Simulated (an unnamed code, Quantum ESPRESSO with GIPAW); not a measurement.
# Geometry and NMR shieldings of K3YF6

Aim: relax the atoms of K3YF6 and see how far that moves its NMR shieldings.

Program: the unnamed code. Level of theory: DFT, PBEsol, plane-wave PAW, default files, scalar-relativistic, relaxation. Results are calculated unless marked as measured.

## (1) Starting point

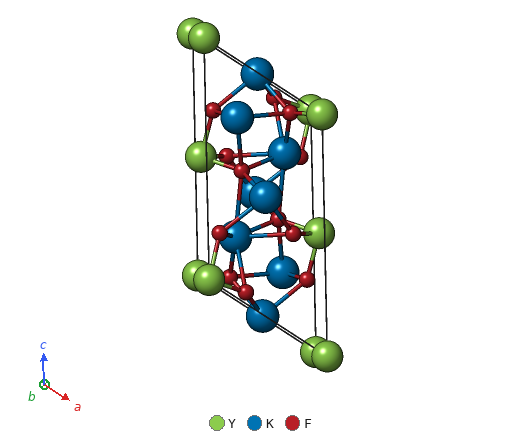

The starting structure, seen slightly off an axis (yttrium green, potassium blue, fluorine red). Bonds to atoms that aren't drawn are left out. Some periodic images of atoms are drawn too.

The unnamed code does the relaxation; the shieldings come from Quantum ESPRESSO with GIPAW.

## (2) A first single point

A self-consistent run at fixed geometry supplies the density and the potential.

The input, input.yaml:

```yaml
crystal:
  lattice:
    - [6.2823363182, 0.0, 0.0]
    - [0.0, 6.56705088, 0.0]
    - [-6.0544918265, 0.0, 8.9185205542]
  atoms:
    - { symbol: "Y", position: [0.0, 0.0, 0.0] }
    - { symbol: "Y", position: [0.0, 0.5, 0.5] }
    - { symbol: K, position: [0.5, 0.5, 0.0] }
    - { symbol: K, position: [0.5, 0.0, 0.5] }
    - { symbol: K, position: [0.27629635, 0.44368248, 0.25685009] }
    - { symbol: K, position: [0.72370365, 0.94368248, 0.24314991] }
    - { symbol: K, position: [0.72370365, 0.55631752, 0.74314991] }
    - { symbol: K, position: [0.27629635, 0.05631752, 0.75685009] }
    - { symbol: F, position: [0.66954886, 0.82244714, 0.95011677] }
    - { symbol: F, position: [0.33045114, 0.32244714, 0.54988323] }
    - { symbol: F, position: [0.33045114, 0.17755286, 0.04988323] }
    - { symbol: F, position: [0.66954886, 0.67755286, 0.45011677] }
    - { symbol: F, position: [0.75202756, 0.23181329, 0.42350028] }
    - { symbol: F, position: [0.24797244, 0.73181329, 0.07649972] }
    - { symbol: F, position: [0.24797244, 0.76818671, 0.57649972] }
    - { symbol: F, position: [0.75202756, 0.26818671, 0.92350028] }
    - { symbol: F, position: [0.10556669, 0.43663672, 0.72587554] }
    - { symbol: F, position: [0.89443331, 0.93663672, 0.77412446] }
    - { symbol: F, position: [0.89443331, 0.56336328, 0.27412446] }
    - { symbol: F, position: [0.10556669, 0.06336328, 0.22587554] }
kpoints:
  mp_grid: { grid: [4, 3, 2] }
scf:
  occupations: { method: fermi_dirac, width: 0.02 }
hamiltonian:
  xc: pbesol
output:
  forces: true
  stress: true
  efg: { quadrupole_moments_barn: { K: 0.0603 } }
```

Started as:

```sh
dft run input.yaml --threads 8 --pin off --max-ram 16384MiB --backend cpu --events-out ev --progress --plain --runs-dir out
```

Numbers of over 12 decimals in the logs are rounded to 6 here.

What it wrote:

```text
Y: output.efg is read without spin–orbit coupling, which moves field gradients at and beside such atoms by some per cent and up to a factor of two; PAW files take it under magnetization.noncollinear and magnetization.spin_orbit
Engine: dft, aarch64-unknown-linux-gnu
Pseudopotentials: kind: paw
Pseudopotential: Y, paw, valence charge 11, recommended cutoff 420 eV (normal), Y.paw
Pseudopotential: K, paw, valence charge 9, recommended cutoff 420 eV (normal), K.paw
Pseudopotential: F, paw, valence charge 7, recommended cutoff 420 eV (normal), F.paw
Functional definition: PBEsol
  exchange = pbesol_x
  correlation = pbesol_c
Crystal: 20 atoms, lattice volume = 367.946 Å³
Basis set: ecut = 420 eV, 7197 PW (Γ), exchange–correlation on 90×90×150 points (8 copies of the dense FFT grid, shifted against one another)
Bands: 100, of which v1, the nominal top of the filled ones, is band 80 counted from 1 (79 counted from 0)
Symmetry: 4 space group operations
Space group: P21/c (ITA 14), of the structure as read, at distance tolerance 7.2e-5 Å
k-points: 12 of 24
Non-local potential: Y, projectors of the file, l = 0: 3, l = 1: 2, l = 2: 2, l = 3: 1
Non-local potential: K, projectors of the file, l = 0: 3, l = 1: 2, l = 2: 2
Non-local potential: F, projectors of the file, l = 0: 2, l = 1: 2, l = 2: 1
PAW form: soft (Blöchl's): semilocal exchange-correlation on the pseudo side does not see the compensation charge
PAW frozen core: Y, regenerated for the run's functional, and the local potential with it (the file was generated under x = pbe(κ = 0.804, μ = 0.219515), c = pbe(β = 0.066725))
PAW frozen core: K, regenerated for the run's functional, and the local potential with it (the file was generated under x = pbe(κ = 0.804, μ = 0.219515), c = pbe(β = 0.066725))
PAW frozen core: F, regenerated for the run's functional, and the local potential with it (the file was generated under x = pbe(κ = 0.804, μ = 0.219515), c = pbe(β = 0.066725))
PAW one-centre angular grid: Y, 590 points (default); XC on 64 Gauss nodes
PAW one-centre angular grid: K, 110 points (default); XC on 64 Gauss nodes
PAW one-centre angular grid: F, 110 points (default); XC on 64 Gauss nodes
Initial density: superposition of atomic densities (neutral atoms: chi_scale 0, normalization atom), corrected by the library's trained network
Initial wavefunctions: pseudopotential atomic-orbital guess
Functional: x = pbesol(κ = 0.804, μ = 0.123457), c = pbesol(β = 0.046)
SCF iter   1: F=—  HF=-26324.805759 eV  |F-HF|=—  |Δ(HF+E_count)|=         —  Δρ=1.08e-2  dr2=2.73e-1  ethr=1.77e-3  ⟨swp⟩=6.5  Hψ=4621  notcnv=0  defer=26
preconditioner: auto → Resta (q_TF=auto, 2.375 Å⁻¹)  ε∞=2.8  [insulator: Δε(μ)=6.473 eV  Ē_g=18.036 eV  σ=0.020 eV  W_gap=1.00  n_scr=90 (ndim 8)  ℏωp=24.2 eV  f_vac=0.169  D(μ)=0.00/eV (n_scr^D=0)  ε∞_Penn≈2.8]
SCF iter   2: F=—  HF=-26324.737643 eV  |F-HF|=—  |Δ(HF+E_count)|=   6.81e-2  Δρ=2.81e-3  dr2=1.40e-2  ethr=1.71e-4  ⟨swp⟩=2.7  Hψ=2298  notcnv=0  defer=137
SCF iter   3: F=—  HF=-26324.734373 eV  |F-HF|=—  |Δ(HF+E_count)|=   3.27e-3  Δρ=7.12e-4  dr2=1.18e-3  ethr=8.76e-6  ⟨swp⟩=2.0  Hψ=1958  notcnv=0  defer=53
automatic band count: iteration 3 solves 93 bands in place of 100: the levels show a gap, and the empty bands left out lie too high to hold charge; the band table lists the bands solved (type scf.n_extra_bands for more)
SCF iter   4: F=—  HF=-26324.734629 eV  |F-HF|=—  |Δ(HF+E_count)|=   2.55e-4  Δρ=1.16e-4  dr2=3.19e-5  ethr=7.38e-7  ⟨swp⟩=2.1  Hψ=2051  notcnv=0  defer=53
SCF iter   5: F=—  HF=-26324.734442 eV  |F-HF|=—  |Δ(HF+E_count)|=   1.86e-4  Δρ=6.24e-5  dr2=8.76e-6  ethr=1.99e-8  ⟨swp⟩=2.0  Hψ=1831  notcnv=0  defer=53
SCF iter   6: F=—  HF=-26324.734441 eV  |F-HF|=—  |Δ(HF+E_count)|=   8.74e-7  Δρ=1.76e-5  dr2=7.33e-7  ethr=5.48e-9  ⟨swp⟩=2.2  Hψ=1898  notcnv=0  defer=53
[...]
Σ components = -26324.734442   (vs F -26324.734442, Δ=0.00e0)
--- Forces (eV/Å), atoms counted from 1 ---
  atom   1  Y      0.00000000     0.00000000    -0.00000000
  atom   2  Y      0.00000000    -0.00000000    -0.00000000
  atom   3  K      0.00000000     0.00000000    -0.00000000
  atom   4  K      0.00000000    -0.00000000     0.00000000
  atom   5  K     -0.00193980     0.02613474     0.01804269
  atom   6  K      0.00193980     0.02613474    -0.01804269
  atom   7  K      0.00193980    -0.02613474    -0.01804269
  atom   8  K     -0.00193980    -0.02613474     0.01804269
  atom   9  F      0.09905439     0.06148705     0.01197820
  atom  10  F     -0.09905439     0.06148705    -0.01197820
  atom  11  F     -0.09905439    -0.06148705    -0.01197820
  atom  12  F      0.09905439    -0.06148705     0.01197820
  atom  13  F      0.06140859     0.08015803     0.02485664
  atom  14  F     -0.06140859     0.08015803    -0.02485664
  atom  15  F     -0.06140859    -0.08015803    -0.02485664
  atom  16  F      0.06140859    -0.08015803     0.02485664
  atom  17  F      0.02310540     0.01443292    -0.11095438
  atom  18  F     -0.02310540     0.01443292     0.11095438
  atom  19  F     -0.02310540    -0.01443292     0.11095438
  atom  20  F      0.02310540    -0.01443292    -0.11095438
  max |Σ_I F_I| component: 2.78e-17 eV/Å
--- Stress (GPa, compression-positive) ---
       -0.405097       0.000000      -0.068871
        0.000000      -0.385781       0.000000
       -0.068871       0.000000      -0.162215
  P = ⅓ Tr σ = -0.3177 GPa (-3.177 kbar)
--- PAW observables at the nuclei: V_zz in 10²¹ V/m², potentials from the cell's mean, atoms counted from 1 ---
  atom   1  Y  V_zz =    +2.272758   η = 0.3601   by run symmetry: allowed
            electrostatic potential = -5710.184375 V   contact ρ = none
  atom   2  Y  V_zz =    +2.272758   η = 0.3601   by run symmetry: allowed
            electrostatic potential = -5710.184375 V   contact ρ = none
  atom   3  K  V_zz =    -1.189107   η = 0.1376   by run symmetry: allowed   C_q = -1.7338 MHz
            electrostatic potential = -2064.556753 V   contact ρ = none
  atom   4  K  V_zz =    -1.189107   η = 0.1376   by run symmetry: allowed   C_q = -1.7338 MHz
            electrostatic potential = -2064.556753 V   contact ρ = none
  atom   5  K  V_zz =    -1.404982   η = 0.9280   by run symmetry: allowed   C_q = -2.0485 MHz
            electrostatic potential = -2064.092334 V   contact ρ = none
  atom   6  K  V_zz =    -1.404982   η = 0.9280   by run symmetry: allowed   C_q = -2.0485 MHz
            electrostatic potential = -2064.092334 V   contact ρ = none
  atom   7  K  V_zz =    -1.404982   η = 0.9280   by run symmetry: allowed   C_q = -2.0485 MHz
            electrostatic potential = -2064.092334 V   contact ρ = none
  atom   8  K  V_zz =    -1.404982   η = 0.9280   by run symmetry: allowed   C_q = -2.0485 MHz
            electrostatic potential = -2064.092334 V   contact ρ = none
  atom   9  F  V_zz =    -0.759906   η = 0.6703   by run symmetry: allowed
            electrostatic potential = -735.503538 V   contact ρ = none
  atom  10  F  V_zz =    -0.759906   η = 0.6703   by run symmetry: allowed
            electrostatic potential = -735.503538 V   contact ρ = none
  atom  11  F  V_zz =    -0.759906   η = 0.6703   by run symmetry: allowed
            electrostatic potential = -735.503538 V   contact ρ = none
  atom  12  F  V_zz =    -0.759906   η = 0.6703   by run symmetry: allowed
            electrostatic potential = -735.503538 V   contact ρ = none
  atom  13  F  V_zz =    +1.081560   η = 0.8078   by run symmetry: allowed
            electrostatic potential = -735.568932 V   contact ρ = none
  atom  14  F  V_zz =    +1.081560   η = 0.8078   by run symmetry: allowed
            electrostatic potential = -735.568932 V   contact ρ = none
  atom  15  F  V_zz =    +1.081560   η = 0.8078   by run symmetry: allowed
            electrostatic potential = -735.568932 V   contact ρ = none
  atom  16  F  V_zz =    +1.081560   η = 0.8078   by run symmetry: allowed
            electrostatic potential = -735.568932 V   contact ρ = none
  atom  17  F  V_zz =    +0.880276   η = 0.7358   by run symmetry: allowed
            electrostatic potential = -735.542520 V   contact ρ = none
  atom  18  F  V_zz =    +0.880276   η = 0.7358   by run symmetry: allowed
            electrostatic potential = -735.542520 V   contact ρ = none
  atom  19  F  V_zz =    +0.880276   η = 0.7358   by run symmetry: allowed
            electrostatic potential = -735.542520 V   contact ρ = none
  atom  20  F  V_zz =    +0.880276   η = 0.7358   by run symmetry: allowed
            electrostatic potential = -735.542520 V   contact ρ = none
[key lines of the parts left out:]
SCF converged after 7 iterations
Free energy (F): -26324.734442 eV
Fermi energy:    4.273688 eV
```

Wall time 4.1 s (8 threads of Arm Neoverse V2, shared host); peak memory 1.8 GiB; 25 s of CPU time.

Reading the cycles: dr2 is the Hartree energy of the density residual (eV), the measure of convergence; HF is the Harris–Foulkes estimate of the energy, which meets the free energy F at convergence.

| Property | Result |
| --- | --- |
| free energy | -26324.7344 eV |
| Fermi energy | 4.274 eV |
| gap by band count | 6.628 eV |
| electrons | 160 |
| symmetry operations | 4 |
| pressure | -0.3177 GPa |

The largest force, 0.12 eV/Å, shows that the atoms would still move at this level, mesh and basis.

## (3) Relaxation

The free atoms are relaxed at fixed cell.

input.yaml, as its differences from that of step 2:

```diff
@@ -27,10 +27,11 @@
 kpoints:
-  mp_grid: { grid: [4, 3, 2] }
+  mp_grid: { grid: [3, 3, 2] }
 scf:
-  occupations: { method: fermi_dirac, width: 0.02 }
+  occupations: { method: fixed }
 hamiltonian:
   xc: pbesol
+relax:
+  f_tol: 0.015
+  max_steps: 80
 output:
   forces: true
-  stress: true
-  efg: { quadrupole_moments_barn: { K: 0.0603 } }
```

What it wrote:

```text
[...]
Crystal: 20 atoms, lattice volume = 367.946 Å³
Basis set: ecut = 420 eV, 7197 PW (Γ), exchange–correlation on 90×90×150 points (8 copies of the dense FFT grid, shifted against one another)
Bands: 100, of which v1, the nominal top of the filled ones, is band 80 counted from 1 (79 counted from 0)
Symmetry: 4 space group operations
[...]
k-points: 8 of 18
[...]
SCF iter   1: F=—  HF=-26324.805865 eV  |F-HF|=—  |Δ(HF+E_count)|=         —  Δρ=1.09e-2  dr2=2.73e-1  ethr=1.77e-3  ⟨swp⟩=5.0  Hψ=2372  notcnv=0  defer=110
[...]
SCF iter   6: F=-26324.734415 eV  HF=-26324.734415 eV  |F-HF|=3.22e-7  |Δ(HF+E_count)|=   9.11e-7  Δρ=1.70e-5  dr2=6.96e-7  ethr=3.52e-9  ⟨swp⟩=4.0  Hψ=2382  notcnv=0
SCF 1 converged in 6 iterations: F = -26324.734415 eV  dr2 = 6.96e-7
[...]
relax step   1: F+E_penalty+E_count = -26324.73441508 eV  Δ(F+E_penalty+E_count) = +0.000e0 eV  max|allowed force component| = 1.109e-1 eV/Å  Δτ_max = 0.0000 Å  (6 SCF iters, dr2 threshold 5.63e-6 eV, accepted)
[...]
relax step   2: F+E_penalty+E_count = -26324.74008077 eV  Δ(F+E_penalty+E_count) = -5.666e-3 eV  max|allowed force component| = 4.143e-2 eV/Å  Δτ_max = 0.0293 Å  (6 SCF iters, dr2 threshold 7.68e-7 eV, accepted)
[...]
relax step   3: F+E_penalty+E_count = -26324.74145442 eV  Δ(F+E_penalty+E_count) = -1.374e-3 eV  max|allowed force component| = 7.589e-3 eV/Å  Δτ_max = 0.0113 Å  (6 SCF iters, accepted)
SCF converged after 6 iterations
Free energy (F): -26324.741454 eV
[...]
Internal energy: -26324.741454 eV  (E = F + TS)
E sigma→0 (E₀):  -26324.741454 eV
Fermi energy:    0.922671 eV
[...]
--- Forces (eV/Å), atoms counted from 1 ---
  atom   1  Y      0.00000000    -0.00000000     0.00000000
  atom   2  Y      0.00000000     0.00000000     0.00000000
  atom   3  K      0.00000000     0.00000000     0.00000000
  atom   4  K     -0.00000000     0.00000000     0.00000000
  atom   5  K     -0.00011830     0.00003616     0.00464875
  atom   6  K      0.00011830     0.00003616    -0.00464875
  atom   7  K      0.00011830    -0.00003616    -0.00464875
  atom   8  K     -0.00011830    -0.00003616     0.00464875
  atom   9  F     -0.00367159    -0.00758886     0.00196823
  atom  10  F      0.00367159    -0.00758886    -0.00196823
  atom  11  F      0.00367159     0.00758886    -0.00196823
  atom  12  F     -0.00367159     0.00758886     0.00196823
  atom  13  F     -0.00207720    -0.00585285    -0.00738987
  atom  14  F      0.00207720    -0.00585285     0.00738987
  atom  15  F      0.00207720     0.00585285     0.00738987
  atom  16  F     -0.00207720     0.00585285    -0.00738987
  atom  17  F     -0.00400198    -0.00285936     0.00381948
  atom  18  F      0.00400198    -0.00285936    -0.00381948
  atom  19  F      0.00400198     0.00285936    -0.00381948
  atom  20  F     -0.00400198     0.00285936     0.00381948
  max |Σ_I F_I| component: 8.67e-19 eV/Å
--- Relaxed structure (3 steps of the walk, 3 accepted, 0 SCFs on fresh bases) ---
  F+E_penalty+E_count = -26324.74145442 eV   max|allowed force component| = 7.589e-3 eV/Å
  atoms:
    - { symbol: Y, position: [0, 0, 0] }
    - { symbol: Y, position: [0.0, 0.5, 0.5] }
    - { symbol: K, position: [0.5, 0.5, 0] }
    - { symbol: K, position: [0.5, 0, 0.5] }
    - { symbol: K, position: [0.276745, 0.446324, 0.257810] }
    - { symbol: K, position: [0.723255, 0.946324, 0.242190] }
    - { symbol: K, position: [0.723255, 0.553676, 0.742190] }
    - { symbol: K, position: [0.276745, 0.053676, 0.757810] }
    - { symbol: F, position: [0.671366, 0.822436, 0.950406] }
    - { symbol: F, position: [0.328634, 0.322436, 0.549594] }
    - { symbol: F, position: [0.328634, 0.177564, 0.049594] }
    - { symbol: F, position: [0.671366, 0.677564, 0.450406] }
    - { symbol: F, position: [0.751905, 0.233435, 0.422931] }
    - { symbol: F, position: [0.248095, 0.733435, 0.077069] }
    - { symbol: F, position: [0.248095, 0.766565, 0.577069] }
    - { symbol: F, position: [0.751905, 0.266565, 0.922931] }
    - { symbol: F, position: [0.104368, 0.435319, 0.724674] }
    - { symbol: F, position: [0.895632, 0.935319, 0.775326] }
    - { symbol: F, position: [0.895632, 0.564681, 0.275326] }
    - { symbol: F, position: [0.104368, 0.064681, 0.224674] }
```

It took 5.1 s on 8 threads; peak memory 1.5 GiB; 35 s of CPU time.

Relaxation path:

```
step  energy less that of the first step (eV)  largest force component (eV/Å)
   1                                   0.0000                          0.1109
   2                                  -0.0057                          0.0414
   3                                  -0.0070                          0.0076
```

Forces are held to the 4 operations that the run works with; a distortion that breaks them can't arise in this run.

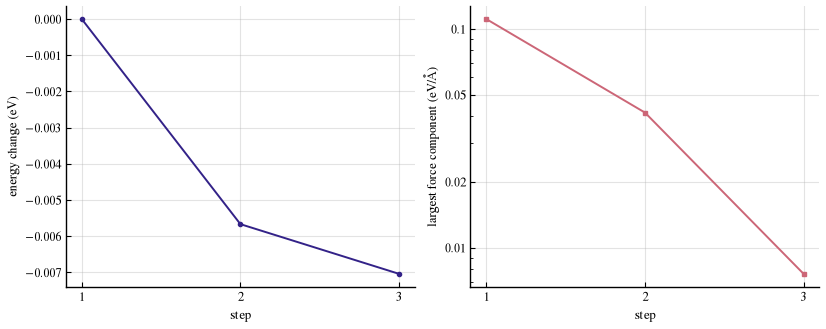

Energy and largest force along the relaxation.

The atoms that moved most (Å):

```
atom      dx      dy      dz  length
  K6   0.003   0.017  -0.009   0.020
  K8  -0.003  -0.017   0.009   0.020
  K7   0.003  -0.017  -0.009   0.020
  K5  -0.003   0.017   0.009   0.020
 F19   0.000   0.009   0.011   0.014
 F17   0.000  -0.009  -0.011   0.014
 F20   0.000   0.009  -0.011   0.014
 F18   0.000  -0.009   0.011   0.014
```

The relaxed structure:

```
Y K F
1.0
     6.28234    0.00000    0.00000
     0.00000    6.56705    0.00000
    -6.05449    0.00000    8.91852
Y K F
2 6 12
Cartesian
  0.0000 0.0000 0.0000
  -3.0272 3.2835 4.4593
  3.1412 3.2835 0.0000
  0.1139 0.0000 4.4593
  0.1777 2.9310 2.2993
  3.0774 6.2146 2.1600
  0.0501 3.6360 6.6192
  -2.8496 0.3525 6.7585
  -1.5365 5.4010 8.4762
  -1.2629 2.1175 4.9016
  1.7643 1.1661 0.4423
  1.4908 4.4496 4.0170
  2.1631 1.5330 3.7719
  1.0920 4.8165 0.6873
  -1.9352 5.0341 5.1466
  -0.8642 1.7505 8.2312
  -3.7319 2.8588 6.4630
  0.9325 6.1423 6.9148
  3.9597 3.7083 2.4555
  -0.7046 0.4248 2.0038
```

The relaxation ends 0.4 meV an atom lower, with a largest force component of 0.0076 eV/Å.

## (4) Shieldings on the relaxed structure

The current that a uniform magnetic field induces gives the shielding at each nucleus.

pw.x and gipaw.x (a patched development version of Quantum ESPRESSO), PBEsol, 55 Ry, mesh 3×2×2.

The input, nmr.in:

```
&inputgipaw
  job = 'nmr'
  prefix = 'x'
  tmp_dir = './tmp/'
  restart_mode = 'from_scratch'
  verbosity = 'low'
  q_gipaw = 0.01
  spline_ps = .true.
  conv_threshold = 1.0d-14
  use_nmr_macroscopic_shape = .false.
  pawproj(1) = .true.
  pawproj(2) = .true.
  pawproj(3) = .true.
/
```

Started as:

```sh
mpirun -np 8 gipaw.x -in nmr.in > nmr.out
```

What it wrote:

```text
[a note of our patched build left out]

     Parallelizing q-star over 1 images

     IMPORTANT: XC functional enforced from input :
     Exchange-correlation= PBESOL
                           (   1   4  10   8   0   0   0)
     Any further DFT definition will be discarded
     Please, verify this is what you really want

     Check: negative core charge=   -0.000003
     scalapack distributed-memory algorithm (size of sub-group:  2*  2 procs)
[...]
projs nearly linearly dependent: l=0  n1,n2= 1, 2  s=  0.99281050
[...]
projs nearly linearly dependent: l=0  n1,n2= 1, 2  s=  0.99583929
[...]
alpha_pv=     75.3390 eV

     spline_ps is .false., expect some extrapolation errors

     q-space interpolation up to    66.00 Rydberg

     GIPAW job: nmr
     NMR macroscopic correction: no
[...]
Computing the magnetic susceptibility     isolve=0    ethr=  0.1000E-13
     Starting from scratch
     k-point #    1 of     8      pool #  1
[...]
Atom 11  F   pos: (  0.280839  0.185611  0.070405)  Total sigma:         195.14
[...]
Atom 12  F   pos: (  0.237295  0.708271  0.639404)  Total sigma:         195.14
[...]
Atom 13  F   pos: (  0.344312  0.244014  0.600401)  Total sigma:         204.40
[...]
F      13    anisotropy:    222.70    eta:    0.1478
[...]
Atom 14  F   pos: (  0.173821  0.766674  0.109408)  Total sigma:         204.40
[...]
Atom 15  F   pos: ( -0.308045  0.801305  0.819218)  Total sigma:         204.40
[...]
Atom 16  F   pos: ( -0.137554  0.278645  1.310210)  Total sigma:         204.40
[...]
Atom 17  F   pos: ( -0.594023  0.455047  1.028760)  Total sigma:         192.50
[...]
F      17    anisotropy:    202.37    eta:    0.2694
[...]
Atom 18  F   pos: (  0.148424  0.977707  1.100668)  Total sigma:         192.50
[...]
Atom 19  F   pos: (  0.630290  0.590273  0.390858)  Total sigma:         192.50
[...]
Atom 20  F   pos: ( -0.112157  0.067613  0.318951)  Total sigma:         192.50
[...]
```

Before and after:

```csv
site,atom no.,mean bond before (Å),after (Å),σ_iso before (ppm),after (ppm)
Y,1,2.175,2.167,2486.2,2480.1
K(1),3,2.604,2.612,1181.9,1184.0
K(2),5,2.788,2.788,1201.0,1201.2
F(1),9,2.693,2.693,194.7,195.1
F(2),13,2.577,2.577,203.8,204.4
F(3),17,2.520,2.521,191.5,192.5
```

## (5) Summary of results

```json
{
  "σ_iso of Y": "2480.1 ppm",
  "σ_iso of K(1)": "1184.0 ppm",
  "σ_iso of K(2)": "1201.2 ppm",
  "σ_iso of F(1)": "195.1 ppm",
  "σ_iso of F(2)": "204.4 ppm",
  "σ_iso of F(3)": "192.5 ppm"
}
```

**Reading.** The largest change of shielding is -6.1 ppm, on Y. The largest move of an atom is 0.020 Å in the cell's frame. The scalar-relativistic files are used with non-relativistic response operators, which weighs most on the heavy atoms' own shieldings. This build of gipaw.x prints that it is not audited and that its numbers are no references by themselves. The session's other runs are not shown; 0 of its 10 runs failed.

[Banner, clock, file and message-heading lines were taken out of the pw.x and gipaw.x logs.]

[Logs are printed without paths, hosts, clocks, repeated set-up lines and the standing remarks that a program may print on its own settings, such as how far it seeks lower states.]

[Hosts, paths, dates, database ids (printed as entryN), source tags and the programs' standing remarks are cut or masked in the printed files.]

[This study's Quantum ESPRESSO runs used a patched development version (8.0dev).]
